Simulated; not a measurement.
**C₃H₃FOSe: single-point calculation**

C₃H₃FOSe, SMILES FC1OCC1=[Se], computed with RHF-MP2, frozen core/def2-QZVPP.

The geometry comes from this level: PBE0-D4/def2-TZVP.

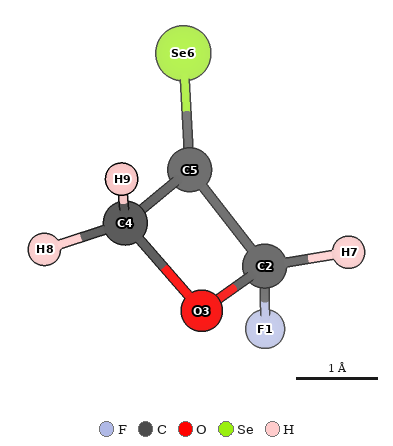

**Figure 1.** The input geometry (ball-and-stick view, seen at a tilt; atoms are numbered from 1 in the order of the input). Bond lengths as drawn: C–C 1.50 to 1.52 Å, C–F 1.36 Å, C–H 1.09 to 1.10 Å, C–O 1.40 to 1.44 Å and C–Se 1.73 Å.

**Key numbers**

```json
{"quantity": "outcome", "value": "converged"}
{"quantity": "total energy", "value": "−73231.1694 eV"}
{"quantity": "mean-field energy", "value": "−73187.6244 eV"}
{"quantity": "SCF solution under orbital rotations", "value": "stable within restricted orbitals"}
{"quantity": "hardware", "value": "4 threads of Arm Neoverse V2, 23 GiB of memory available, shared host"}
{"quantity": "wall time", "value": "25 s (CPU time 94 s)"}
{"quantity": "peak memory", "value": "3.1 GiB"}
```

**Input**
```yaml
crystal:
  periodic: [false, false, false]
  atoms:
    - {symbol: F, position_ang: [0.493388, -0.490617, -1.989396]}
    - {symbol: C, position_ang: [0.771320, -0.066645, -0.729023]}
    - {symbol: O, position_ang: [0.645045, -1.098575, 0.215059]}
    - {symbol: C, position_ang: [-0.454961, -0.448824, 0.886713]}
    - {symbol: C, position_ang: [-0.360777, 0.700218, -0.071162]}
    - {symbol: Se, position_ang: [-1.164053, 2.209330, -0.348265]}
    - {symbol: H, position_ang: [1.766969, 0.388088, -0.744157]}
    - {symbol: H, position_ang: [-1.381693, -1.029914, 0.833571]}
    - {symbol: H, position_ang: [-0.226839, -0.209263, 1.929559]}
basis:
  gaussian: {orbitals: "def2-QZVPP.json"}
correlation: {method: mp2}
```

Command:
```bash
dft run in.yaml --threads 4 --pin off --events-out ev --progress --plain --max-ram 10444MiB
```

**The program's output**
```
Functional definition: HF
  name "HF"
  cite "Fock, Z. Phys. 61, 126 (1930) doi:10.1007/BF01340294"
  parent pbe
  exchange = exact_x
  correlation = 0
2915 factors; integrals over basis functions are off by at most 9.3e-4 eV
mean field evaluation 1: about -73184.3668 eV, gradient 3.6e1 eV
mean field evaluation 2: about -73184.5272 eV, gradient 3.6e1 eV
mean field evaluation 4: about -73187.5505 eV, gradient 4.7e0 eV
mean field evaluation 8: about -73187.6237 eV, gradient 4.0e-1 eV
mean field -73187.62439974 eV, -2689.5955883367 hartree, gradient 6.5e-6 eV, S^2 0.000000; 0 other end points of the search recorded, 0 dependent functions left out; unrestricted orbitals would lower it
mean field evaluation 16: about -73187.6181 eV, gradient 8.8e0 eV
14 core orbitals not correlated: weight in the atoms' cores, before any rotation towards them, 1.000 or more for the frozen orbitals, at most 0.000 for the correlated occupied ones
reference -73187.62439974 eV, -2689.5955883367 hartree; 22, 22 occupied and 428, 428 virtual orbitals, 2915 factors
second order -43.54495254 eV of doubles, -0.00000000 eV of singles
Total energy: -73231.16935228 eV, -2691.1958358267 hartree
```
